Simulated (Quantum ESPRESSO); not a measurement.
# The (211) face of bcc Li (12-atom slab): surface electronic structure, part 4 of 6

Wanted: the bands by layer, the work function or ionisation potential, and valence spectra of the (211) face of bcc Li (12-atom slab).

Quantum ESPRESSO 7.5; DFT, PBEsol, plane waves, ultrasoft GBRV pseudopotentials, scalar-relativistic.

So far. Step 2 (The crystal that the slab is cut from: self-consistent …): The run ends at a pressure of -0.81 GPa. Step 4 (Projected DOS and spectra): At the Fermi level the DOS is 0.50 states/eV a cell, and on the broadened curves Li 2p holds 90 % of the total there.

**6. Self-consistent run**

The self-consistent run comes first.

The input, scf.in:

```
&control
  calculation = 'scf'
  prefix = 'pes'
  outdir = './tmp'
  pseudo_dir = './pp'
  tprnfor = .true.
/
&system
  ibrav = 0
  nat = 12
  ntyp = 1
  ecutwfc = 40.0
  ecutrho = 200.0
  occupations = 'smearing'
  nbnd = 34
  smearing = 'fd'
  degauss = 0.00367
/
&electrons
  conv_thr = 7.2e-08
  mixing_beta = 0.3
  electron_maxstep = 120
  mixing_mode = 'local-TF'
/
ATOMIC_SPECIES
Li 6.9400 li_pbesol_v1.4.uspp.F.UPF
CELL_PARAMETERS angstrom
 5.819515750 0.000000000 0.000000000
 -7.406654820 2.591791170 0.000000000
 0.000000000 0.000000000 28.759325220
ATOMIC_POSITIONS crystal
Li 0.084616730 0.084615770 0.773671620
Li 0.748651180 0.248651280 0.724078530
Li 0.416715670 0.416716680 0.674563920
Li 0.083369320 0.583368270 0.624502540
Li 0.750000000 0.750000000 0.574723550
Li 0.416666670 0.916666670 0.524907850
Li 0.083333330 0.083333330 0.475092150
Li 0.750000000 0.250000000 0.425276450
Li 0.416630680 0.416631730 0.375497460
Li 0.083284330 0.583283320 0.325436080
Li 0.751348820 0.751348720 0.275921470
Li 0.415383270 0.915384230 0.226328380
K_POINTS automatic
20 20 1 0 0 0
```

Command:

```sh
$ OMP_NUM_THREADS=1 mpirun -n 4 pw.x -nk 4 -in scf.in > scf.out
```

The log of the run:

```text
[banner, memory and clock lines left out]
Program PWSCF v.7.5 starts

          URL

     Message from routine setup:
     using ibrav=0 with symmetry is DISCOURAGED, use correct ibrav instead

     G-vector sticks info

     bravais-lattice index     =            0
     lattice parameter (alat)  =      10.9973  a.u.
     unit-cell volume          =    2927.2657 (a.u.)^3
     number of atoms/cell      =           12
     number of atomic types    =            1
     number of electrons       =        36.00
     number of Kohn-Sham states=           34
     kinetic-energy cutoff     =      40.0000  Ry
     charge density cutoff     =     200.0000  Ry
     scf convergence threshold =      7.2E-08
     mixing beta               =       0.3000
     number of iterations used =            8  local-TF  mixing
     Exchange-correlation= SLA  PW   PSX  PSC
                           (   1   4  10   8   0   0   0)

     celldm(1)=  10.997291  celldm(2)=   0.000000  celldm(3)=   0.000000
     celldm(4)=   0.000000  celldm(5)=   0.000000  celldm(6)=   0.000000

     crystal axes: (cart. coord. in units of alat)
               a(1) = (   1.000000   0.000000   0.000000 )
               a(2) = (  -1.272727   0.445362   0.000000 )
               a(3) = (   0.000000   0.000000   4.941876 )

     reciprocal axes: (cart. coord. in units 2 pi/alat)
               b(1) = (  1.000000  2.857736 -0.000000 )
               b(2) = (  0.000000  2.245364  0.000000 )
               b(3) = (  0.000000 -0.000000  0.202352 )

     PseudoPot. # 1 for Li read from file:
     ./pp/li_pbesol_v1.4.uspp.F.UPF
     Pseudo is Ultrasoft, Zval =  3.0
     Generated by new atomic code, or converted to UPF format
     Using radial grid of  751 points,  5 beta functions with:
                l(1) =   0
                l(2) =   0
                l(3) =   0
                l(4) =   1
                l(5) =   1
     Q(r) pseudized with 10 coefficients,  rinner =    1.150   1.150   1.150

     atomic species   valence    mass     pseudopotential
     Li                3.00     6.94000     Li( 1.00)

      2 Sym. Ops., with inversion, found ( 1 have fractional translation)

   Cartesian axes

     site n.     atom                  positions (alat units)
         1        Li     tau(   1) = (  -0.0230760   0.0376846   3.8233892  )
         2        Li     tau(   2) = (   0.4321860   0.1107398   3.5783063  )
         3        Li     tau(   3) = (  -0.1136509   0.1855898   3.3336112  )
         4        Li     tau(   4) = (  -0.6590992   0.2598101   3.0862141  )
         5        Li     tau(   5) = (  -0.2045452   0.3340215   2.8402125  )
         6        Li     tau(   6) = (  -0.7499998   0.4082485   2.5940295  )
         7        Li     tau(   7) = (  -0.0227272   0.0371135   2.3478465  )
         8        Li     tau(   8) = (   0.4318183   0.1113405   2.1016635  )
         9        Li     tau(   9) = (  -0.1136278   0.1855519   1.8556619  )
        10        Li     tau(  10) = (  -0.6590761   0.2597722   1.6082648  )
        11        Li     tau(  11) = (  -0.2049130   0.3346222   1.3635697  )
        12        Li     tau(  12) = (  -0.7496510   0.4076774   1.1184868  )

     number of k points=   202  Fermi-Dirac smearing, width (Ry)=  0.0037

     Number of k-points >= 100: set verbosity='high' to print them.

     Dense  grid:   139687 G-vectors     FFT dimensions: (  50,  72, 250)

     Smooth grid:   100037 G-vectors     FFT dimensions: (  48,  60, 225)

     Initial potential from superposition of free atoms

     starting charge      30.5903, renormalised to      36.0000

     negative rho (up, down):  1.089E-04 0.000E+00
     Starting wfcs are   60 randomized atomic wfcs

     per-process dynamical memory:   495.5 Mb

     Self-consistent Calculation

     iteration #  1     ecut=    40.00 Ry     beta= 0.30
     Davidson diagonalization with overlap
     ethr =  1.00E-02,  avg # of iterations =  5.0

     negative rho (up, down):  2.529E-05 0.000E+00

     total energy              =    -173.23098054 Ry
     estimated scf accuracy    <       2.35715924 Ry

     iteration #  2     ecut=    40.00 Ry     beta= 0.30
     Davidson diagonalization with overlap
     ethr =  6.55E-03,  avg # of iterations =  1.0

     negative rho (up, down):  1.962E-06 0.000E+00

     total energy              =    -172.27216341 Ry
     estimated scf accuracy    <       1.51187064 Ry

     iteration #  3     ecut=    40.00 Ry     beta= 0.30
     Davidson diagonalization with overlap
     ethr =  4.20E-03,  avg # of iterations =  1.0

     negative rho (up, down):  4.069E-06 0.000E+00

     total energy              =    -172.33156198 Ry
     estimated scf accuracy    <       0.05904239 Ry

     iteration #  4     ecut=    40.00 Ry     beta= 0.30
     Davidson diagonalization with overlap
     ethr =  1.64E-04,  avg # of iterations =  6.8

     negative rho (up, down):  1.918E-04 0.000E+00

     total energy              =    -172.36036625 Ry
     estimated scf accuracy    <       0.01686434 Ry

     iteration #  5     ecut=    40.00 Ry     beta= 0.30
     Davidson diagonalization with overlap
     ethr =  4.68E-05,  avg # of iterations =  4.4

     negative rho (up, down):  2.404E-04 0.000E+00

     total energy              =    -172.36180171 Ry
     estimated scf accuracy    <       0.00129585 Ry

     iteration #  6     ecut=    40.00 Ry     beta= 0.30
     Davidson diagonalization with overlap
     c_bands:  1 eigenvalues not converged
     c_bands:  1 eigenvalues not converged
     c_bands:  1 eigenvalues not converged
     c_bands:  1 eigenvalues not converged
     ethr =  3.60E-06,  avg # of iterations = 11.5

     negative rho (up, down):  2.010E-04 0.000E+00

     total energy              =    -172.36150029 Ry
     estimated scf accuracy    <       0.00177494 Ry

     iteration #  7     ecut=    40.00 Ry     beta= 0.30
     Davidson diagonalization with overlap
     ethr =  3.60E-06,  avg # of iterations =  1.5

     negative rho (up, down):  1.293E-04 0.000E+00

     total energy              =    -172.36155688 Ry
     estimated scf accuracy    <       0.00007810 Ry

     iteration #  8     ecut=    40.00 Ry     beta= 0.30
     Davidson diagonalization with overlap
     ethr =  2.17E-07,  avg # of iterations =  2.1

     negative rho (up, down):  1.165E-05 0.000E+00

     total energy              =    -172.36156990 Ry
     estimated scf accuracy    <       0.00002002 Ry

     iteration #  9     ecut=    40.00 Ry     beta= 0.30
     Davidson diagonalization with overlap
     ethr =  5.56E-08,  avg # of iterations =  2.1

     negative rho (up, down):  4.574E-06 0.000E+00

     total energy              =    -172.36156706 Ry
     estimated scf accuracy    <       0.00000651 Ry

     iteration # 10     ecut=    40.00 Ry     beta= 0.30
     Davidson diagonalization with overlap
     ethr =  1.81E-08,  avg # of iterations =  2.0

     negative rho (up, down):  1.071E-06 0.000E+00

     total energy              =    -172.36156780 Ry
     estimated scf accuracy    <       0.00000034 Ry

     iteration # 11     ecut=    40.00 Ry     beta= 0.30
     Davidson diagonalization with overlap
     ethr =  9.40E-10,  avg # of iterations =  3.7

     negative rho (up, down):  8.094E-07 0.000E+00

     total energy              =    -172.36156797 Ry
     estimated scf accuracy    <       0.00000008 Ry

     iteration # 12     ecut=    40.00 Ry     beta= 0.30
     Davidson diagonalization with overlap
     ethr =  2.11E-10,  avg # of iterations =  2.1

     negative rho (up, down):  1.151E-06 0.000E+00

     End of self-consistent calculation

     Number of k-points >= 100: set verbosity='high' to print the bands.

     the Fermi energy is    -0.6588 ev

!    total energy              =    -172.36156792 Ry
     estimated scf accuracy    <       0.00000006 Ry
     smearing contrib. (-TS)   =      -0.00375831 Ry
     internal energy E=F+TS    =    -172.35780962 Ry

     The total energy is F=E-TS. E is the sum of the following terms:
     one-electron contribution =    -563.75377086 Ry
     hartree contribution      =     264.97497989 Ry
     xc contribution           =     -39.09871820 Ry
     ewald contribution        =     165.51969956 Ry

     convergence has been achieved in  12 iterations

     Forces acting on atoms (cartesian axes, Ry/au):

     atom    1 type  1   force =    -0.00098464    0.00161163   -0.00427942
     atom    2 type  1   force =     0.00105051   -0.00171656   -0.00123030
     atom    3 type  1   force =    -0.00004750    0.00007355    0.00270547
     atom    4 type  1   force =    -0.00003685    0.00006497   -0.00046511
     atom    5 type  1   force =     0.00001085   -0.00001747    0.00077119
     atom    6 type  1   force =    -0.00001037    0.00001183   -0.00060709
     atom    7 type  1   force =     0.00001037   -0.00001183    0.00060709
     atom    8 type  1   force =    -0.00001085    0.00001747   -0.00077119
     atom    9 type  1   force =     0.00003685   -0.00006497    0.00046511
     atom   10 type  1   force =     0.00004750   -0.00007355   -0.00270547
     atom   11 type  1   force =    -0.00105051    0.00171656    0.00123030
     atom   12 type  1   force =     0.00098464   -0.00161163    0.00427942

     Total force =     0.008480     Total SCF correction =     0.000055

     XML data file, charge density, pseudopotentials, collected wavefunctions

                                        0.00s GPU  (    2768 calls)
```

It took 15 min on 4 MPI ranks of Intel Xeon Platinum 8488C (Sapphire Rapids), shared host.

Numbers from this step:

| Property | Result |
| --- | --- |
| free energy | -2345.0986 eV |
| Fermi energy | -0.6588 eV |

**7. Planar potential and vacuum level**

pp.x writes the bare plus Hartree potential and average.x takes its planar mean, whose flat part in the vacuum is the vacuum level.

The input, pp.in:

```
&inputpp
  prefix = 'pes'
  outdir = './tmp'
  filplot = 'v.dat'
  plot_num = 11
/
```

The input, average.in:

```
1
v.dat
1.0
400
3
3.779
```

Command:

```sh
$ OMP_NUM_THREADS=1 pp.x -in pp.in > pp.out
$ OMP_NUM_THREADS=1 average.x < average.in > average.out
```

The log of the run:

```text
[banner, memory and clock lines left out]
Program POST-PROC v.7.5 starts

          URL

     ./tmp/pes.save/

     IMPORTANT: XC functional enforced from input :
     Exchange-correlation= PBESOL
                           (   1   4  10   8   0   0   0)
     Any further DFT definition will be discarded
     Please, verify this is what you really want

     G-vector sticks info

     negative rho (up, down):  1.151E-06 0.000E+00

     Calling punch_plot, plot_num =  11
     Writing data to file  v.dat
     Message from routine chdens:
     namelist plot not found or invalid, exiting
```

Wall time 3.5 s (1 MPI rank).

Numbers from this step:

```
work function, upper face : 2.991 eV
work function, lower face : 2.991 eV
```

The planar mean, electrostatic potential oscillates, so the rows of the table below give means over windows of 1.44 Å about each position, cut where the curve ends. Its maxima inside the range that stand out by 2 % of the span (Å: eV): 7.3: 0.109, 8.6: 0.307, 10.1: 0.376, 11.5: 0.328, 12.9: 0.348, 14.4: 0.328, 15.8: 0.348, 17.3: 0.328, 18.7: 0.376, 20.1: 0.307, 21.5: 0.109. Its minima: 6.6: -0.746, 7.9: -0.498, 9.3: -0.448, 10.8: -0.437, 12.2: -0.452, 13.7: -0.451, 15.1: -0.451, 16.5: -0.452, 18.0: -0.437, 19.4: -0.448, 20.9: -0.498, 22.1: -0.746.

From the Fermi level. Planar mean, electrostatic potential against z; means over each step:

```tsv
z (Å)	planar mean, electrostatic potential (eV)
0.72	2.99
2.16	2.99
3.60	2.94
5.04	2.30
6.48	-0.200
7.92	-0.200
9.36	-0.117
10.80	-0.108
12.24	-0.122
13.68	-0.122
15.12	-0.121
16.56	-0.122
18.00	-0.107
19.44	-0.119
20.88	-0.206
22.32	-0.166
23.76	2.35
25.20	2.94
26.64	2.99
28.08	2.99
```

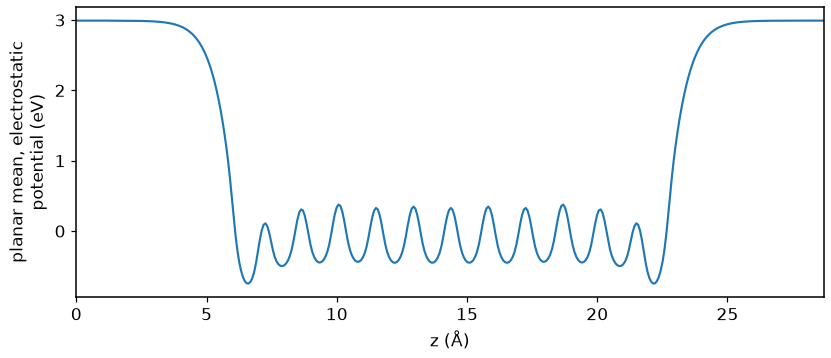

Planar mean, electrostatic potential against z.

[end of part 4 of 6]

[Logs are printed without paths, hosts, clocks, repeated set-up lines and the standing remarks that a program may print on its own settings, such as how far it seeks lower states.]

[Hosts, paths, dates, database ids (printed as entryN), source tags and the programs' standing remarks are cut or masked in the printed files.]

[Maps of the electrostatic potential energy from the unnamed code leave out the sawtooth potential of an applied field or a dipole correction, so their vacuum need not be flat; work functions include it.]
